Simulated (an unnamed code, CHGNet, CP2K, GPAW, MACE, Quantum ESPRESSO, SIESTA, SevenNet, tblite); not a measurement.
# Running MgAl2C2 (P-3m1) (90 atoms) with tblite

Aim: run MgAl2C2 (P-3m1) (90 atoms) in tblite and see how near its forces come to a plane-wave reference.

Main program and level: tblite 0.8.0; the method is named at each step.

### Step 1. The starting structure

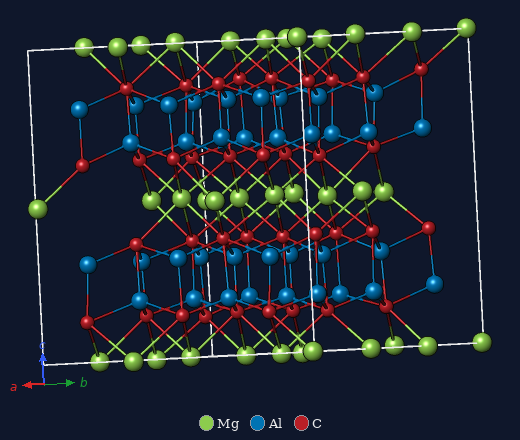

Start, viewed slightly off an axis; magnesium green, aluminium blue, carbon red. Bonds to atoms that aren't drawn are left out. Some periodic images of atoms are drawn too.

The cell holds 90 atoms: 18 Mg, 36 Al and 36 C. Its edges and angles: a = 10.131 Å, b = 10.131 Å, c = 11.634 Å, α = 90.0°, β = 90.0°, γ = 120.0°. It derives from MgAl2C2 (P-3m1), repeated 3×3×2. MgAl2C2, space group P-3m1, structure from the Crystallography Open Database, 3 x 3 x 2 conventional cells; every coordinate displaced by a Gaussian of 0.01 Å. Then every atom was moved at random, 0.05 Å r.m.s. a Cartesian component.

The yardstick, on the same geometry:

```
method                                           : Kohn-Sham DFT, PBE, PAW, plane waves (unnamed code); cutoff 420 eV, Γ point, fermi-dirac smearing of 0.05 eV; PAW set soft_2
r.m.s. force component                           : 1.39 eV/Å
longest force                                    : 4.947 eV/Å
pressure                                         : 3.651 GPa
gap (highest filled to lowest empty level) : 1.826 eV
SCF cycles                                       : 8
time                                             : 9.1 s on 4 threads of Arm Neoverse V2, shared host
CPU time                                         : 34 s
```

### Step 2. GFN1-xTB

Method: GFN1-xTB tight binding, diagonalisation.

The input, run.py:

```python
import numpy as np
from ase.io import read
from tblite.ase import TBLite

atoms = read("structure.xyz")
atoms.calc = TBLite(method="GFN1-xTB", electronic_temperature=580, accuracy=1.0, max_iterations=250, mixer_damping=0.1, verbosity=1)
energy = atoms.get_potential_energy()
forces = atoms.get_forces()
print(f"energy {energy:.6f} eV")
print("forces (eV/A)")
for i, (a, f) in enumerate(zip(atoms, forces)):
    print(f"{i:4d} {a.symbol:2s} {f[0]:10.5f} {f[1]:10.5f} {f[2]:10.5f}")
stress = -atoms.get_stress(voigt=False) * 160.21766
print("stress (GPa, compression positive)")
for row in stress:
    print(" ".join(f"{x:10.4f}" for x in row))
print("charges (e)")
print(np.array2string(atoms.get_charges(), precision=4, suppress_small=True, max_line_width=110, threshold=100000))
```

The input, structure.xyz:

```xyz
90
Lattice="10.13100 0.00000 0.00000 -5.06550 8.77370 0.00000 0.00000 0.00000 11.63400" Properties=species:S:1:pos:R:3 pbc="T T T"
Mg -5.02766 8.73115 0.01384
Al 0.05896 1.92513 2.14799
Al 1.75352 1.01994 3.69368
C -0.00957 1.89766 4.36054
C 1.61144 1.02266 1.47833
Mg 10.06540 0.05273 5.76779
Al -0.05886 1.97584 7.98372
Al 1.65844 1.00459 9.41796
C 0.00426 1.93267 10.19697
C 1.72723 0.86842 7.37526
Mg 8.44819 2.91313 11.59526
Al -1.65662 4.84256 2.06294
Al -0.01459 3.84499 3.62062
C -1.60637 4.83168 4.32494
C -0.02811 3.85385 1.54907
Mg -1.62066 2.93200 5.86621
Al -1.60546 4.88116 7.99500
Al 0.03070 3.75795 9.42447
C -1.69289 4.95275 9.97569
C -0.02011 3.88052 7.33652
Mg -3.36228 5.91751 0.06608
Al -3.43578 7.89466 2.25141
Al -1.68630 6.81857 3.57920
C -3.34247 7.81640 4.33297
C -1.68858 6.94131 1.51998
Mg -3.32059 5.82547 5.74941
Al -3.33923 7.76692 8.04107
Al -1.76821 6.83866 9.42645
C -3.39601 7.80315 10.21267
C -1.61336 6.78295 7.44529
Mg 3.36273 0.00851 11.61399
Al 3.33062 1.88907 2.16532
Al 5.13753 0.92299 3.64109
C 3.35898 1.96171 4.30563
C 5.05973 0.96441 1.62504
Mg 3.30058 0.10020 5.85981
Al 3.35665 1.90907 7.97325
Al 5.12725 0.98046 9.40167
C 3.27864 1.97242 10.05783
C 5.05284 1.00529 7.38270
Mg 1.66326 2.88260 11.61329
Al 1.62648 4.90090 2.08260
Al 3.33705 3.86955 3.65436
C 1.68620 4.91468 4.30458
C 3.40711 3.93527 1.60247
Mg 1.66802 2.94191 5.79920
Al 1.71903 4.92380 7.95068
Al 3.31547 3.89851 9.46310
C 1.73443 4.79606 10.16951
C 3.36461 3.92816 7.36013
Mg -0.03090 5.85750 11.52441
Al 0.06271 7.76630 2.11436
Al 1.78108 6.78549 3.57350
C 0.07730 7.85632 4.33227
C 1.65444 6.80427 1.50032
Mg 0.06854 5.81670 5.72625
[... 30 atom lines left out ...]
Al 3.37621 7.82711 8.03607
Al 5.05233 6.85437 9.47252
C 3.44667 7.85457 10.00466
C 5.10192 6.85533 7.34745
```

The run is started by

```
$ OMP_NUM_THREADS=1 python run.py > output.txt
```

The log of the run:

```text
------------------------------------------------------------
  cycle        total energy    energy error   density error
------------------------------------------------------------
      1     -125.1434626567  -1.2557829E+02   1.0618720E+00
      2     -128.1672182492  -3.0237556E+00   8.5582415E-01
      3     -130.2508497772  -2.0836315E+00   3.3104694E-01
      4     -129.4139313129   8.3691846E-01   2.1510746E-01
      5     -130.2841545998  -8.7022329E-01   1.4049141E-01
      6     -130.5404785906  -2.5632399E-01   5.4461442E-02
      7     -130.6367732205  -9.6294630E-02   8.9864137E-03
      8     -130.6380197675  -1.2465470E-03   4.2784109E-03
      9     -130.6381624178  -1.4265031E-04   2.8849957E-03
     10     -130.6382172772  -5.4859453E-05   1.9563105E-03
     11     -130.6382321844  -1.4907205E-05   1.4553511E-03
     12     -130.6382519195  -1.9735015E-05   7.5672380E-04
     13     -130.6382578031  -5.8836040E-06   2.3844793E-04
     14     -130.6382587100  -9.0695463E-07   8.5421910E-05
     15     -130.6382587937  -8.3642846E-08   2.8336965E-05
     16     -130.6382588028  -9.1497157E-09   1.8258952E-05
------------------------------------------------------------
energy -3554.848090 eV
forces (eV/A)
   0 Mg   -0.08680    0.07021   -0.11222
   1 Al   -1.57521   -0.37564   -2.00425
   2 Al   -1.18061   -0.17649    3.30009
   3 C    -0.01233    0.17380   -0.50260
   4 C     1.04868   -0.55656   -0.29753
   5 Mg    0.10568   -0.17210    0.25843
   6 Al    1.84209   -0.82467   -4.61017
   7 Al   -0.37222   -0.59144    3.32132
   8 C    -0.14640   -0.23455    0.08848
   9 C    -0.61957    0.86005   -0.36435
  10 Mg   -0.13127   -0.01920    0.02038
  11 Al   -0.25751    0.96237   -1.76640
  12 Al    0.50149    0.24140    3.07532
  13 C    -0.58886    0.37086   -0.31778
  14 C     0.16206   -0.03161   -0.59724
  15 Mg   -0.19330    0.01717   -0.25899
  16 Al   -0.62136   -0.34619   -3.31761
  17 Al    0.38006    2.38555    3.68062
  18 C     0.15265   -1.31738    1.14945
  19 C     0.87732   -0.02058   -0.29202
  20 Mg    0.00636   -0.02784   -0.40901
  21 Al    1.05095   -0.00415   -3.67943
  22 Al    0.63249   -0.15762    3.07423
  23 C    -0.01912   -0.04052   -0.15484
[...]
82 Al   -0.09825   -1.53357    4.55847
  83 C     0.15633    0.10940   -0.26149
  84 C    -0.35261    0.87745   -0.67639
  85 Mg    0.31698   -0.03520   -0.21284
  86 Al    0.17540   -0.51237   -4.57865
  87 Al    0.78758   -0.45803    2.89133
  88 C    -1.06469    0.04660    1.04834
  89 C    -0.21912   -0.18054    0.04968
stress (GPa, compression positive)
   28.5800    -0.1257    -0.3177
   -0.1257    29.3814     0.0741
   -0.3177     0.0741    36.6532
charges (e)
[ 0.4376  0.2965  0.2948 -0.5335 -0.5061  0.4412  0.2975  0.3211 -0.519  -0.5193  0.4002  0.2704  0.3011
 -0.5165 -0.4808  0.4303  0.3287  0.2992 -0.5267 -0.5118  0.4199  0.3078  0.2947 -0.5145 -0.5106  0.4238
  0.3173  0.3244 -0.5337 -0.5075  0.4102  0.2897  0.3285 -0.5119 -0.4899  0.426   0.3044  0.2919 -0.5269
 -0.5107  0.4328  0.2854  0.3111 -0.5315 -0.5051  0.4187  0.3011  0.3173 -0.532  -0.521   0.4087  0.2979
  0.3156 -0.5393 -0.4914  0.4379  0.3138  0.2874 -0.5109 -0.5255  0.4036  0.2831  0.2966 -0.5014 -0.5189
  0.4371  0.3092  0.3175 -0.5119 -0.5261  0.3904  0.3032  0.2955 -0.5316 -0.4838  0.4358  0.3262  0.3111
 -0.5197 -0.5327  0.4099  0.2947  0.2988 -0.5168 -0.499   0.4378  0.309   0.311  -0.5071 -0.5306]
```

Banners, paths, timers and routine set-up lines are dropped from the logs unmarked, and long logs keep their key lines alone; longer cuts are marked.

Against the reference:

```yaml
r_m_s_force_component: 1.364 eV/Å
r_m_s_difference_of_force_components: 585.4 meV/Å
longest_difference_of_force_vectors: 2155 meV/Å
force_difference_over_r_m_s_force: 42.11 %
slope_of_forces_against_the_reference_s: 0.8925
correlation_of_force_components: 0.9098
pressure: 31.54 GPa
pressure_difference: 27.89 GPa
```

Length of the force difference by element (eV/Å):

| element | atoms | mean | most |
| --- | --- | --- | --- |
| Al | 36 | 0.48 | 0.96 |
| C | 36 | 1.5 | 2.2 |
| Mg | 18 | 0.28 | 0.49 |

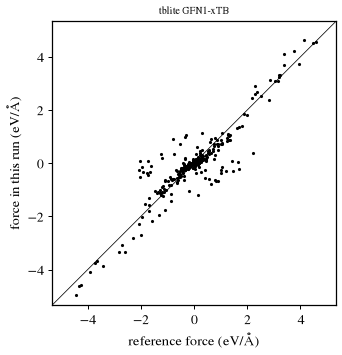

Force components against those of the reference; the line marks equality.

A closer look about C15, whose charge lies farthest from its element's mean: 9 atoms, nearest first, numbered in the order of the input, with positions taken from that point.

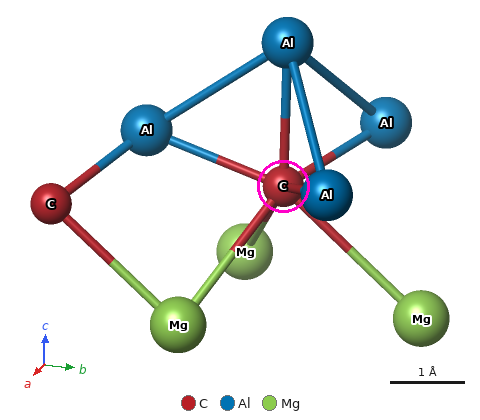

The atoms of the table, within 3.3 Å (arrows a, b, c point along x, y, z); some may hide others; the central atom is ringed.

| atom | x | y | z | distance (Å) | bonds | Mulliken charge (e) | Fx | Fy | Fz (eV/Å) |
| --- | --- | --- | --- | --- | --- | --- | --- | --- | --- |
| C15 | 0.00 | 0.00 | 0.00 | 0.00 | 7 | -0.48 | 0.16 | -0.03 | -0.60 |
| Al12 | -1.63 | 0.99 | 0.51 | 1.97 | 4 | 0.27 | -0.26 | 0.96 | -1.77 |
| Al2 | 0.09 | -1.93 | 0.60 | 2.02 | 4 | 0.30 | -1.58 | -0.38 | -2.00 |
| Al42 | 1.65 | 1.05 | 0.53 | 2.03 | 4 | 0.29 | 0.47 | -0.99 | -2.16 |
| Al13 | 0.01 | -0.01 | 2.07 | 2.07 | 4 | 0.30 | 0.50 | 0.24 | 3.08 |
| Mg11 | -1.65 | -0.94 | -1.59 | 2.48 | 6 | 0.40 | -0.13 | -0.02 | 0.02 |
| Mg41 | 1.69 | -0.97 | -1.57 | 2.50 | 6 | 0.43 | 0.20 | 0.07 | 0.07 |
| Mg51 | 0.00 | 2.00 | -1.66 | 2.60 | 6 | 0.41 | -0.11 | -0.08 | -0.06 |
| C5 | 1.64 | -2.83 | -0.07 | 3.27 | 7 | -0.51 | 1.05 | -0.56 | -0.30 |

Atoms are counted from 1 here, from 0 in the log.

Forces lie 42 % from the reference's.

The difference per atom is largest on C (1.5 eV/Å on average, against 0.48 on Al).

### Step 3. Results

```
force difference from the reference : tblite GFN1-xTB, 42 %
```

Tight binding differs by 42 % (tblite GFN1-xTB); it is another model, with fitted parameters of its own, and the xTB methods hold dispersion. Its pressure misses by +27.9 GPa. Periodic xTB results under one method name differ between programs and library versions. The reference's stress is far from hydrostatic: its diagonal is 5.5, 6.0, -0.6 GPa, compression counted positive. The published positions, changed by the recipe (random displacements or longer bonds to H), lie far from the minimum at this level of theory. The reference's pressure of 3.7 GPa belongs to a cell and atoms that aren't relaxed at this level. The electronic-structure runs sample only Γ, in a cell whose shortest periodic width is 9 Å.

[Also dropped from logs without a mark: logging warnings of Python, and SIESTA's first energy breakdown and zero terms.]

[Logs are printed without paths, hosts, clocks, repeated set-up lines and the standing remarks that a program may print on its own settings, such as how far it seeks lower states.]

[Hosts, paths, dates, database ids (printed as entryN), source tags and the programs' standing remarks are cut or masked in the printed files.]

[This study's Quantum ESPRESSO runs used version 7.5.]
